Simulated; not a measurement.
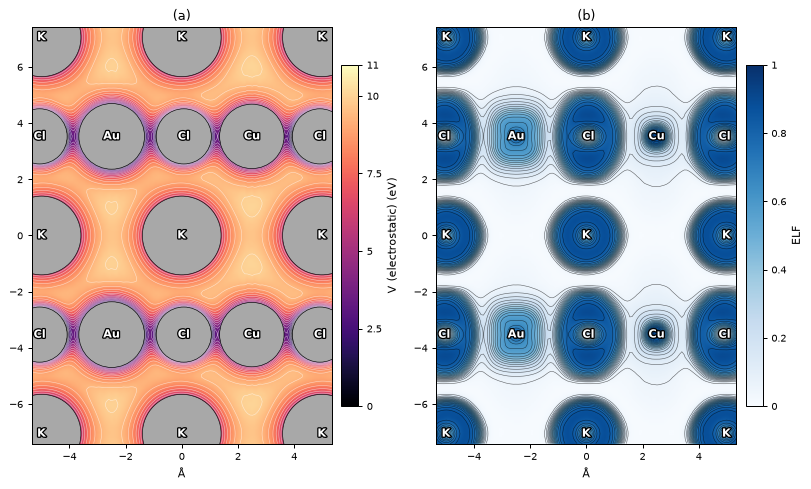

The picture shows: K2CuAuCl6. (a) electrostatic potential (local pseudopotential plus Hartree) felt by an electron; (b) ELF on the (011) plane of the conventional cell. Grey discs cover the atomic cores in the potential map.

Space group Fm-3m; a structure from a database of computed crystals, not necessarily the ambient phase; computed without spin polarisation.

The calculation used an electronic-structure code, DFT r2SCAN, plane waves, PAW.

Core electrons are frozen (PAW), and the valence fields are smoothed inside the atomic spheres.

Input file:

```
crystal:
  lattice:
    - [0.0, 4.988854, 4.988854]
    - [4.988854, 0.0, 4.988854]
    - [4.988854, 4.988854, 0.0]
  atoms:
    - { symbol: K, position: [0.75, 0.75, 0.75] }
    - { symbol: K, position: [0.25, 0.25, 0.25] }
    - { symbol: Cu, position: [0.5, 0.5, 0.5] }
    - { symbol: Au, position: [0.0, 0.0, 0.0] }
    - { symbol: Cl, position: [0.742819, 0.257181, 0.257181] }
    - { symbol: Cl, position: [0.257181, 0.257181, 0.742819] }
    - { symbol: Cl, position: [0.25718099999999994, 0.742819, 0.742819] }
    - { symbol: Cl, position: [0.257181, 0.742819, 0.257181] }
    - { symbol: Cl, position: [0.742819, 0.25718099999999994, 0.742819] }
    - { symbol: Cl, position: [0.742819, 0.742819, 0.25718099999999994] }
kpoints:
  mp_grid:
    grid: [4, 4, 4]
hamiltonian:
  xc: r2scan
scf:
  occupations:
    method: cold
    width: 0.15
output:
  write_density: true
  write_potential: true
  volumetric_format: npy
  elf: true
  dos:
    de: 0.05
  forces: true
  eigenvalues: true
```

Run with:

```sh
python scf.py
```

Below, planes, directions and counts refer to the conventional cell (a = 9.98 Å, b = 9.98 Å, c = 9.98 Å, α = 90.00°, β = 90.00°, γ = 90.00°).

### Read the bonding off the picture.

The section cuts through K, Cu, Au and Cl sites.
Cu–Cl (2.42 Å): the ELF peaks at about 0.80 in the valence shell of Cl, 0.8 Å from its nucleus, and is about 0.35 at the midpoint.
Au–Cl (2.57 Å): the ELF peaks at about 0.80 in the valence shell of Cl, 0.7 Å from its nucleus, and drops to about 0.20 between the two atoms.
K–Cl (3.53 Å): the ELF is about 0.05 at the midpoint (no shared electron pair shows on this line).
The features right at K, Cu and Au lie inside the PAW spheres, where the map follows smoothed inner orbitals and isn't to be read closely.
Outside the cores the potential energy rises away from the atoms and is highest about 1.9 Å from the nearest atoms; its zero is arbitrary.

### Does the calculation make it a metal, or give it a gap?

It is gapless in this calculation (a metal or semimetal); semilocal functionals without U, or without the true magnetic order, often close the gap of such compounds.

Time and hardware: the run behind this (10 atoms in its input) needed 24 s (wall time) on one thread (processor not recorded). The program was a development build.
